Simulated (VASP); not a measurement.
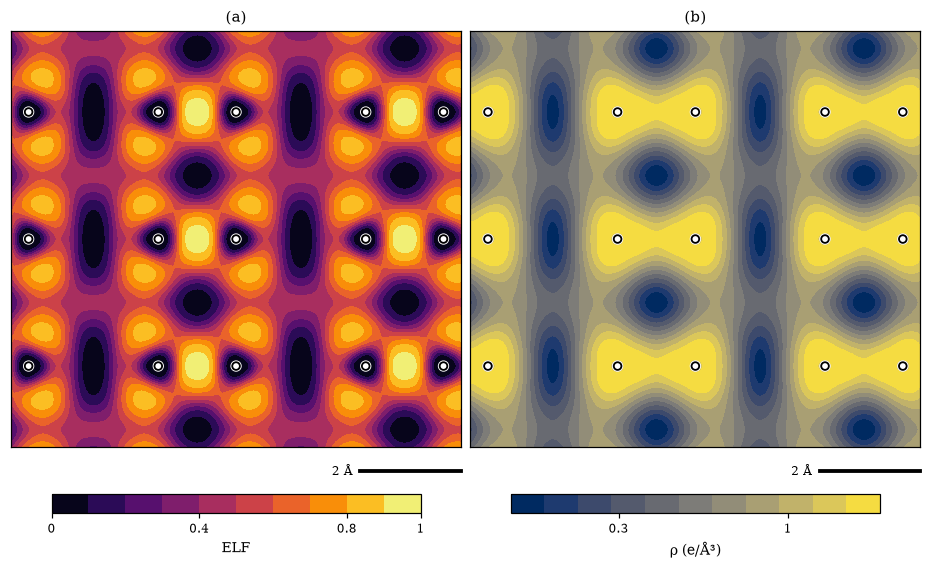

Figure 1: C. (a) electron localisation function; (b) valence pseudo-density on the (11̄0) plane of the conventional cell. Circles mark the nuclei in the plane (C).

Space group P6₃/mmc; computed pressure about 5 GPa in this cell.

Computed with VASP 6.6.1, VASP Kohn-Sham DFT of a periodic cell, optB88-vdW, VASP PAW PBE potentials, minimal.

In a PAW calculation such maps are meaningful between the atoms, not at the nuclei.

Input

```
from ase.calculators.vasp import Vasp
from ase.dft.bandgap import bandgap
from ase.spacegroup import crystal

atoms = crystal(
    ['C'],
    basis=[[0.6666666667, 0.3333333333, 0.9375]],
    spacegroup=194,
    setting=1,
    cellpar=[2.5221, 2.5221, 4.1186, 90.0, 90.0, 120.0],
    primitive_cell=True,
)
calc = Vasp(
    directory='calc',
    xc='optb88-vdw',
    pp='PBE',
    setups='minimal',
    prec='Accurate',
    encut=500,
    ediff=1e-07,
    ismear=-1,
    sigma=0.02,
    lreal=False,
    lasph=True,
    nelm=60,
    algo='Normal',
    isif=2,
    lwave=False,
    lcharg=True,
    lelf=True,
    lvhar=True,
    kpts=[12, 12, 7],
    gamma=True,
)
atoms.calc = calc

print('energy (eV):', atoms.get_potential_energy())
print('free energy (eV):', atoms.get_potential_energy(force_consistent=True))
print('forces (eV/A):')
print(atoms.get_forces())
print('stress (eV/A^3, Voigt):', atoms.get_stress())
print('Fermi level (eV):', calc.get_fermi_level())
gap, top, bottom = bandgap(calc)
print('band gap (eV):', gap, 'from (spin, k, band)', top, 'to', bottom)
```

Launched as:

```sh
python run.py
```

Below, planes, directions and counts refer to the conventional cell (a = 2.52 Å, b = 2.52 Å, c = 4.12 Å, α = 90.00°, β = 90.00°, γ = 120.00°).

**Interpret the plot.**

- Atoms in the plane: C.
- Atoms just off the plane (C, 0.7 Å away) can leave unmarked features too.
- C–C (1.54 Å): ρ at the midpoint is about 1.6 e/Å³; the ELF peaks at about 0.95 between the atoms; a shared electron pair.
- Between the atoms the lowest density in this plane is 0.14 e/Å³.

**Does the calculation make it a metal, or give it a gap?**

It is gapped, with a Kohn–Sham gap of 3.6 eV on the k-point mesh (the band edges may lie off the mesh, which would make the gap smaller).

Cost: the optB88-vdW single point behind this (4 atoms in its input) took 20 s on one MPI rank of Intel Xeon 6975P-C (Granite Rapids). The host was shared, so the time is rough.
